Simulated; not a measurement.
Run report: CH$_{10}$AsNSi, geometry relaxation

CH$_{10}$AsNSi, computed with RKS PBE0-D4/def2-SVP.

The input holds or restrains some coordinates. Figures and captions count atoms from 1; the log counts them from 0 in places.

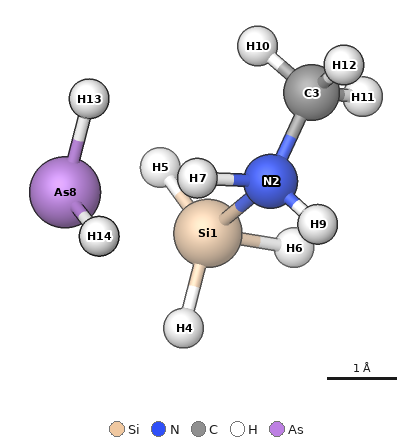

*The input geometry (ball-and-stick view, seen at a tilt; atoms are numbered from 1 in the order of the input).*

Input:
```yaml
crystal:
  periodic: [false, false, false]
  atoms:
    - {symbol: Si, position_ang: [-0.116200, 0.203700, 1.473000]}
    - {symbol: N, position_ang: [0.491600, -0.527400, -0.129400]}
    - {symbol: C, position_ang: [-0.422200, -1.437400, -0.795100]}
    - {symbol: H, position_ang: [0.960500, 0.909700, 2.159900]}
    - {symbol: H, position_ang: [-1.549800, 0.473100, 1.503400]}
    - {symbol: H, position_ang: [-0.078700, -1.121000, 2.196900]}
    - {symbol: H, position_ang: [0.484400, 0.604100, -0.574500]}
    - {symbol: As, position_ang: [-0.014200, 2.470000, -0.331400]}
    - {symbol: H, position_ang: [1.409200, -0.956600, -0.044500]}
    - {symbol: H, position_ang: [-1.352700, -0.902500, -0.981600]}
    - {symbol: H, position_ang: [-0.639100, -2.303500, -0.168500]}
    - {symbol: H, position_ang: [-0.019200, -1.781800, -1.748500]}
    - {symbol: H, position_ang: [-0.547400, 1.957900, -1.662100]}
    - {symbol: H, position_ang: [1.393700, 2.411900, -0.897500]}
basis:
  gaussian: {orbitals: def2-SVP}
hamiltonian: {xc: pbe0, dispersion: d4}
relax: {f_tol: 0.04, max_steps: 150, escape_saddle: false, constraints: [{distance: [0, 7]}, {distance: [1, 6]}, {distance: [0, 1]}, {distance: [6, 7]}]}
```

Hardware: 8 threads of Arm Neoverse V1, 23 GiB of memory available, shared host.

Launch command:
```bash
dft run in.yaml --threads 8 --pin off --events-out ev --progress --plain --max-ram 19148MiB
```

The program's output:
```
Functional definition: PBE0
  name "PBE0"
  cite "Adamo & Barone, J. Chem. Phys. 110, 6158 (1999) doi:10.1063/1.478522"
  cite "Perdew, Burke & Ernzerhof, Phys. Rev. Lett. 77, 3865 (1996) doi:10.1103/PhysRevLett.77.3865"
  parent pbe
  parameter a = 0.25
  parameter kappa = 0.804
  parameter beta = 0.06672455060314922
  exchange = (1 - a)*pbe_x(kappa = kappa, mu = beta*pi^2/3) + a*exact_x
  correlation = pbe_c(beta = beta)
1384 factors; integrals over basis functions are off by at most 5.3e-4 eV
mean field evaluation 1: about -71377.7761 eV, gradient 4.0e1 eV
mean field evaluation 2: about -71375.5419 eV, gradient 5.1e1 eV
mean field evaluation 4: about -71381.3066 eV, gradient 2.4e0 eV
mean field evaluation 8: about -71381.3331 eV, gradient 5.5e-2 eV
mean field evaluation 16: about -71381.3331 eV, gradient 1.2e-5 eV
mean field -71381.33307838 eV, -2623.2156066250 hartree, gradient 1.2e-5 eV, S^2 0.000000; 0 other end points of the search recorded, 0 dependent functions left out
the calculation of the forces begins
reference -71381.33310775 eV, -2623.2156077045 hartree; 35, 35 occupied and 93, 93 virtual orbitals, 1384 factors
relax step   1: F+E_penalty+E_count = -71381.60974584 eV  Δ(F+E_penalty+E_count) = +0.000e0 eV  max|allowed force component| = 5.424e-1 eV/Å  Δτ_max = 0.0000 Å  (26 SCF iters, accepted)
  distance Si 0 - As 7 held at 2.898686 Å   reaction = -4.5784e-1 eV/Å
  distance N 1 - H 6 held at 1.215919 Å   reaction = +1.0428e0 eV/Å
  distance Si 0 - N 1 held at 1.863227 Å   reaction = +2.4866e-1 eV/Å
  distance H 6 - As 7 held at 1.946608 Å   reaction = -2.5960e-1 eV/Å
these checks for a lower state are left out or cut short: starts, cluster_reference, orbital_swaps, neighbouring_geometries, increment
1384 factors; integrals over basis functions are off by at most 6.0e-4 eV
mean field -71381.44019628 eV, -2623.2195431355 hartree, gradient 1.1e-5 eV, S^2 0.000000; 0 other end points of the search recorded, 0 dependent functions left out
[... from here on the field's lines of each further geometry are left out, up to the last ...]
relax step   2: F+E_penalty+E_count = -71381.71548709 eV  Δ(F+E_penalty+E_count) = -1.057e-1 eV  max|allowed force component| = 1.255e-1 eV/Å  Δτ_max = 0.1118 Å  (28 SCF iters, accepted)
relax step   3: F+E_penalty+E_count = -71381.73615628 eV  Δ(F+E_penalty+E_count) = -2.067e-2 eV  max|allowed force component| = 3.196e-1 eV/Å  Δτ_max = 0.1688 Å  (28 SCF iters, accepted)
relax step   4: F+E_penalty+E_count = -71381.72293893 eV  Δ(F+E_penalty+E_count) = +1.322e-2 eV  max|allowed force component| = 4.976e-1 eV/Å  Δτ_max = 0.1012 Å  (25 SCF iters, rejected (line search))
relax step   5: F+E_penalty+E_count = -71381.75302868 eV  Δ(F+E_penalty+E_count) = -1.687e-2 eV  max|allowed force component| = 1.456e-1 eV/Å  Δτ_max = 0.0488 Å  (26 SCF iters, accepted)
relax step   6: F+E_penalty+E_count = -71381.75503178 eV  Δ(F+E_penalty+E_count) = -2.003e-3 eV  max|allowed force component| = 1.130e-1 eV/Å  Δτ_max = 0.1000 Å  (25 SCF iters, accepted)
relax step   7: F+E_penalty+E_count = -71381.75796079 eV  Δ(F+E_penalty+E_count) = -2.929e-3 eV  max|allowed force component| = 5.525e-2 eV/Å  Δτ_max = 0.0335 Å  (24 SCF iters, accepted)
the calculation of the forces begins
reference -71381.48682539 eV, -2623.2212567235 hartree; 35, 35 occupied and 93, 93 virtual orbitals, 1384 factors
relax step   8: F+E_penalty+E_count = -71381.75866798 eV  Δ(F+E_penalty+E_count) = -7.072e-4 eV  max|allowed force component| = 1.372e-2 eV/Å  Δτ_max = 0.0094 Å  (23 SCF iters, accepted)
  distance Si 0 - As 7 held at 2.898686 Å   reaction = -6.0552e-1 eV/Å
  distance N 1 - H 6 held at 1.215919 Å   reaction = +1.0710e-1 eV/Å
  distance Si 0 - N 1 held at 1.863227 Å   reaction = +1.1930e-1 eV/Å
  distance H 6 - As 7 held at 1.946608 Å   reaction = -1.2775e-1 eV/Å
1384 factors; integrals over basis functions are off by at most 5.9e-4 eV
mean field evaluation 64: about -71381.4736 eV, gradient 3.9e-1 eV
```

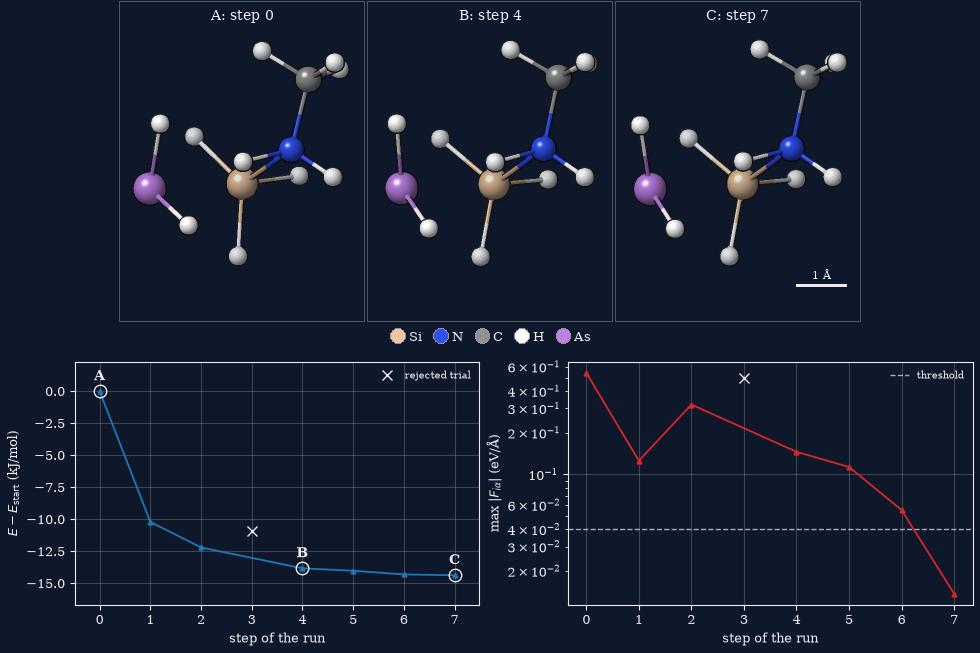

*Frames of the restrained relaxation (ball-and-stick view, seen at a tilt) above the curves, on which the letters mark them (the first geometry is step 0 here and step 1 in the log).*

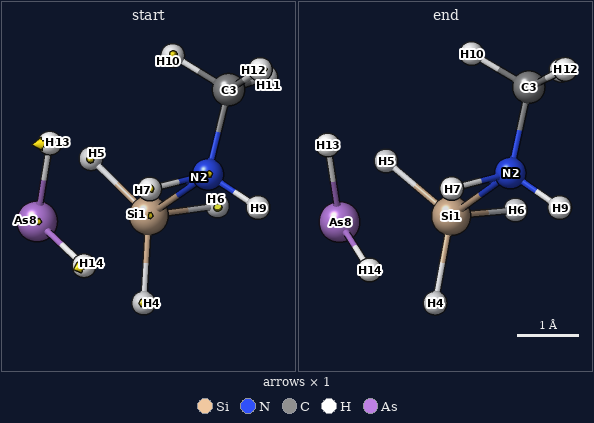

*Before (left) and after (right) the restrained relaxation, at one scale (ball-and-stick view, seen at a tilt). The yellow arrows give the displacements, at true length.*

The largest move after the best rigid fit is that of H13, 0.32 Å. Largest moves by element: H 0.32 Å, N 0.10 Å, As 0.09 Å, Si 0.09 Å, C 0.07 Å. Distances before and after: Si1–H4 1.459 → 1.482 Å, C3–H10 1.089 → 1.101 Å, N2–C3 1.451 → 1.462 Å, As8–H13 1.522 → 1.529 Å. Among the angles that change: H4–Si1–H5 128.7° → 120.3°, H4–Si1–H6 100.4° → 105.5°, N2–Si1–H6 93.4° → 97.9°. Over 7 geometry steps the energy falls by 14.4 kJ/mol. Largest force component left free by the constraints: 0.54 eV/Å at the start, 0.014 eV/Å at the end. The line search rejected the trial step at point 3 (counted from 0) and went back. (Atoms are counted from 1 in the order of the input.)

```
mean field -71381.48679563 eV, -2623.2212556297 hartree, gradient 2.3e-5 eV, S^2 0.000000; 1 other end points of the search recorded, 0 dependent functions left out
the calculation of the forces begins
reference -71381.48682539 eV, -2623.2212567235 hartree; 35, 35 occupied and 93, 93 virtual orbitals, 1384 factors
Total energy: -71381.75869774 eV, -2623.2312478482 hartree
Atom 0 at    -0.077955     0.121774     1.498416 Å, force     0.014412    -0.524726     0.271148 eV/Å
Atom 1 at     0.502117    -0.625425    -0.106833 Å, force    -0.033948     0.139746     0.066603 eV/Å
Atom 2 at    -0.431480    -1.505293    -0.807865 Å, force     0.009272     0.013715    -0.006074 eV/Å
Atom 3 at     0.940004     1.005661     2.113547 Å, force     0.002962     0.001857    -0.000555 eV/Å
Atom 4 at    -1.497102     0.543994     1.440227 Å, force     0.000758     0.001037    -0.001026 eV/Å
Atom 5 at    -0.070777    -1.142081     2.330069 Å, force    -0.003056    -0.000032    -0.000303 eV/Å
Atom 6 at     0.496513     0.513642    -0.532219 Å, force     0.037038    -0.232071     0.023165 eV/Å
Atom 7 at     0.024956     2.388587    -0.305287 Å, force    -0.007925     0.588054    -0.371088 eV/Å
Atom 8 at     1.439923    -1.028169    -0.028889 Å, force    -0.008611     0.002269     0.000840 eV/Å
Atom 9 at    -1.309227    -0.909368    -1.103154 Å, force    -0.003492     0.000131    -0.000607 eV/Å
Atom 10 at    -0.767372    -2.342446    -0.177280 Å, force     0.000680    -0.001381     0.008771 eV/Å
Atom 11 at     0.030729    -1.907375    -1.720040 Å, force    -0.002721     0.005588     0.000969 eV/Å
Atom 12 at    -0.673671     2.252819    -1.659024 Å, force     0.004432     0.000689     0.006612 eV/Å
Atom 13 at     1.393243     2.633881    -0.941567 Å, force    -0.009800     0.005123     0.001546 eV/Å
Dipole moment:     0.175580    -1.148066    -0.079624 e Å
```

Trajectory as extended XYZ (Å, eV, eV/Å), 8 frames, from step=1 to step=8:
```
14
Properties=species:S:1:pos:R:3:forces:R:3 step=1 energy=-71381.60975
Si   -0.1162    0.2037    1.4730    0.3597  -0.8785  -0.0203
N     0.4916   -0.5274   -0.1294   -0.0598   0.8663  -0.4617
C    -0.4222   -1.4374   -0.7951   -0.0962   0.0371  -0.0140
H     0.9605    0.9097    2.1599    0.1963   0.5424   0.2345
H    -1.5498    0.4731    1.5034   -0.4538   0.3875  -0.0096
H    -0.0787   -1.1210    2.1969   -0.0177  -0.2243   0.1715
H     0.4844    0.6041   -0.5745    0.1374  -1.2802   0.4125
As   -0.0142    2.4700   -0.3314   -0.1710   0.4723  -0.0051
H     1.4092   -0.9566   -0.0445    0.3904   0.0860   0.1146
H    -1.3527   -0.9025   -0.9816   -0.3667   0.1272  -0.1554
H    -0.6391   -2.3035   -0.1685   -0.0995  -0.2722   0.1846
H    -0.0192   -1.7818   -1.7485    0.1260  -0.0449  -0.2572
H    -0.5474    1.9579   -1.6621   -0.2275   0.0591  -0.1868
H     1.3937    2.4119   -0.8975    0.2824   0.1222  -0.0076
14
Properties=species:S:1:pos:R:3:forces:R:3 step=2 energy=-71381.71549
Si   -0.0836    0.1673    1.4885   -0.0759  -0.4965   0.2958
N     0.5025   -0.5755   -0.1166    0.0178   0.5318  -0.2491
C    -0.4288   -1.4564   -0.8158   -0.0299  -0.0181   0.0386
H     0.9535    1.0027    2.1445   -0.0459   0.0307  -0.0069
H    -1.5138    0.5635    1.4746    0.0192  -0.0086   0.0566
H    -0.0701   -1.1456    2.2614    0.0074   0.1066   0.0233
H     0.5093    0.5662   -0.5350   -0.0099  -0.8440   0.2085
As   -0.0273    2.4258   -0.3275    0.0284   0.4069  -0.2482
H     1.4275   -1.0015   -0.0310    0.1060   0.0400   0.0213
H    -1.3519   -0.9002   -1.0268   -0.0505   0.0755  -0.0267
H    -0.6824   -2.3341   -0.2054   -0.0334  -0.0525   0.0216
H    -0.0058   -1.7934   -1.7703    0.0447  -0.0060  -0.0494
H    -0.6396    2.0189   -1.6787    0.1168   0.1229   0.0343
H     1.4104    2.4623   -0.8619   -0.0948   0.1114  -0.1197
14
Properties=species:S:1:pos:R:3:forces:R:3 step=3 energy=-71381.73616
Si   -0.0886    0.1361    1.4966    0.0553  -0.4248   0.5615
N     0.4941   -0.6146   -0.1061   -0.0890   0.2820  -0.1148
C    -0.4371   -1.4915   -0.8181   -0.0023  -0.0427   0.0485
H     0.9239    1.0357    2.1308   -0.1372  -0.1873  -0.0799
H    -1.5217    0.5536    1.4941    0.1735  -0.0547  -0.0702
H    -0.0576   -1.1522    2.3128   -0.0224   0.1711  -0.0582
H     0.4876    0.5295   -0.5178    0.1155  -0.4123   0.0530
As    0.0201    2.4067   -0.3020    0.1534   0.5129  -0.8272
H     1.4305   -1.0241   -0.0246   -0.0574   0.0507  -0.0083
H    -1.3582   -0.9273   -1.0398    0.0771   0.0056   0.0247
H    -0.7025   -2.3764   -0.2161   -0.0008   0.0465  -0.0561
H    -0.0013   -1.8203   -1.7734   -0.0095   0.0049   0.0526
H    -0.6055    2.1359   -1.6911    0.0232   0.1003   0.2561
H     1.4165    2.6091   -0.9451   -0.2794  -0.0521   0.2183
14
Properties=species:S:1:pos:R:3:forces:R:3 step=4 energy=-71381.72294 accepted=F
Si   -0.0791    0.1248    1.5109   -0.0220  -0.4792   0.3680
N     0.5094   -0.6309   -0.0873   -0.1180  -0.0080   0.1788
C    -0.4207   -1.4967   -0.8122   -0.2365   0.4976  -0.2489
H     0.9142    1.0488    2.1169   -0.0329  -0.0970   0.0119
H    -1.5123    0.5145    1.4437    0.0829   0.0047  -0.0045
H    -0.0472   -1.1287    2.3668   -0.0045   0.0634  -0.0621
H     0.5061    0.5093   -0.5095    0.0439  -0.2852   0.0750
As    0.0295    2.3851   -0.3007    0.1205   0.5235  -0.7696
H     1.4452   -1.0249    0.0053    0.1635  -0.1078  -0.0278
H    -1.2872   -0.8604   -1.0452   -0.1750  -0.0539  -0.0727
H    -0.7938   -2.3741   -0.2595    0.2949   0.0521   0.1109
H     0.0075   -1.7936   -1.7799    0.0750  -0.1691   0.0996
H    -0.6681    2.1447   -1.6541    0.0252   0.0770   0.1685
H     1.3964    2.5822   -0.9952   -0.2169  -0.0181   0.1730
14
Properties=species:S:1:pos:R:3:forces:R:3 step=5 energy=-71381.75303
Si   -0.0801    0.1351    1.4997   -0.0393  -0.5202   0.3916
N     0.5022   -0.6209   -0.1006   -0.0159   0.2507  -0.0119
C    -0.4331   -1.4888   -0.8149   -0.0284   0.0574  -0.0112
H     0.9311    1.0170    2.1367   -0.0208  -0.0174  -0.0551
H    -1.5070    0.5467    1.4688    0.0556  -0.0110  -0.0241
H    -0.0622   -1.1371    2.3271   -0.0084   0.0486  -0.0211
H     0.5077    0.5203   -0.5203    0.0176  -0.3775   0.0419
As    0.0085    2.3910   -0.3184    0.0938   0.5519  -0.5210
H     1.4351   -1.0332   -0.0149    0.0030  -0.0068  -0.0095
H    -1.3365   -0.9030   -1.0479    0.0174  -0.0010   0.0013
H    -0.7278   -2.3660   -0.2185    0.0251   0.0145   0.0019
H     0.0051   -1.8242   -1.7656    0.0077  -0.0241   0.0260
H    -0.6443    2.1655   -1.6922    0.0379   0.0351   0.1182
H     1.4012    2.5977   -0.9388   -0.1456  -0.0003   0.0728
14
Properties=species:S:1:pos:R:3:forces:R:3 step=6 energy=-71381.75503
Si   -0.0820    0.1217    1.5032    0.0904  -0.4937   0.2185
N     0.5019   -0.6198   -0.1033   -0.0741   0.1548  -0.0436
C    -0.4284   -1.4976   -0.8089    0.0167  -0.0549  -0.0116
H     0.9486    1.0017    2.1008   -0.0080   0.0070   0.0411
H    -1.4991    0.5490    1.4474   -0.0107  -0.0064   0.0096
H    -0.0739   -1.1423    2.3345   -0.0038  -0.0017  -0.0060
H     0.4775    0.5139   -0.5421    0.1288  -0.2524   0.1631
As    0.0194    2.3901   -0.2986   -0.0465   0.5724  -0.4018
H     1.4430   -1.0188   -0.0384   -0.0317   0.0374   0.0303
H    -1.3033   -0.9016   -1.1104   -0.0172   0.0110  -0.0096
H    -0.7683   -2.3317   -0.1782   -0.0201  -0.0387   0.0129
H     0.0404   -1.9038   -1.7166   -0.0221   0.0156   0.0096
H    -0.6669    2.2287   -1.6553   -0.0203   0.0340  -0.0101
H     1.3910    2.6108   -0.9340    0.0187   0.0157  -0.0023
14
Properties=species:S:1:pos:R:3:forces:R:3 step=7 energy=-71381.75796
Si   -0.0773    0.1230    1.4966   -0.0072  -0.5296   0.2733
N     0.5008   -0.6229   -0.1100   -0.0172   0.1037   0.0957
C    -0.4324   -1.5084   -0.8066    0.0342   0.0553  -0.0389
H     0.9371    1.0105    2.1135    0.0002  -0.0127   0.0008
H    -1.4980    0.5406    1.4384    0.0041   0.0066   0.0011
H    -0.0686   -1.1445    2.3237    0.0024   0.0119   0.0064
H     0.4992    0.5186   -0.5289   -0.0017  -0.2449  -0.0182
As    0.0267    2.3934   -0.3025    0.0065   0.5837  -0.3647
H     1.4386   -1.0253   -0.0288   -0.0111   0.0010  -0.0080
H    -1.3110   -0.9153   -1.1039   -0.0093   0.0036  -0.0020
H    -0.7670   -2.3448   -0.1754    0.0034  -0.0018   0.0424
H     0.0294   -1.9142   -1.7175    0.0022   0.0172   0.0006
H    -0.6727    2.2617   -1.6560   -0.0013  -0.0081   0.0050
H     1.3951    2.6279   -0.9427   -0.0052   0.0142   0.0064
14
Properties=species:S:1:pos:R:3:forces:R:3 step=8 energy=-71381.75867
Si   -0.0780    0.1218    1.4984    0.0144  -0.5247   0.2711
N     0.5021   -0.6254   -0.1068   -0.0339   0.1397   0.0666
C    -0.4315   -1.5053   -0.8079    0.0093   0.0137  -0.0061
H     0.9400    1.0057    2.1135    0.0030   0.0019  -0.0006
H    -1.4971    0.5440    1.4402    0.0008   0.0010  -0.0010
H    -0.0708   -1.1421    2.3301   -0.0031   0.0000  -0.0003
H     0.4965    0.5136   -0.5322    0.0370  -0.2321   0.0232
As    0.0250    2.3886   -0.3053   -0.0079   0.5881  -0.3711
H     1.4399   -1.0282   -0.0289   -0.0086   0.0023   0.0008
H    -1.3092   -0.9094   -1.1032   -0.0035   0.0001  -0.0006
H    -0.7674   -2.3424   -0.1773    0.0007  -0.0014   0.0088
H     0.0307   -1.9074   -1.7200   -0.0027   0.0056   0.0010
H    -0.6737    2.2528   -1.6590    0.0044   0.0007   0.0066
H     1.3932    2.6339   -0.9416   -0.0098   0.0051   0.0015
```

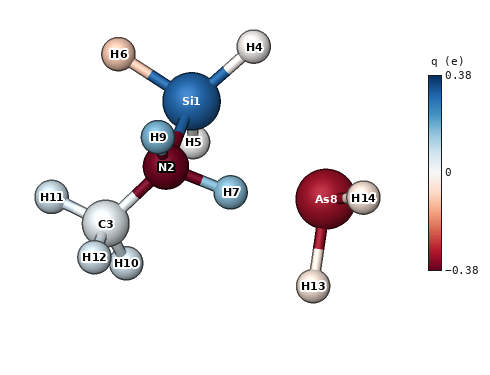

*Mulliken charges, as the colour of each atom (ball-and-stick view, seen at a tilt; atoms are numbered from 1 in the order of the input).*

By element: Si +0.30, N −0.37, C +0.03, H −0.10 to +0.17 and As −0.32 e.

Key numbers:

```csv
quantity,value
outcome,converged under the restraints of the input
total energy,−71381.7587 eV
mean-field energy,−71381.4868 eV
dispersion energy,−0.2719 eV
SCF solution under orbital rotations,stable
"largest force (length of the vector) at the end, held atoms and coordinates included",0.695 eV/Å
dipole moment,5.59 D
wall time,13 s (CPU time 84 s)
peak memory,0.36 GiB
```
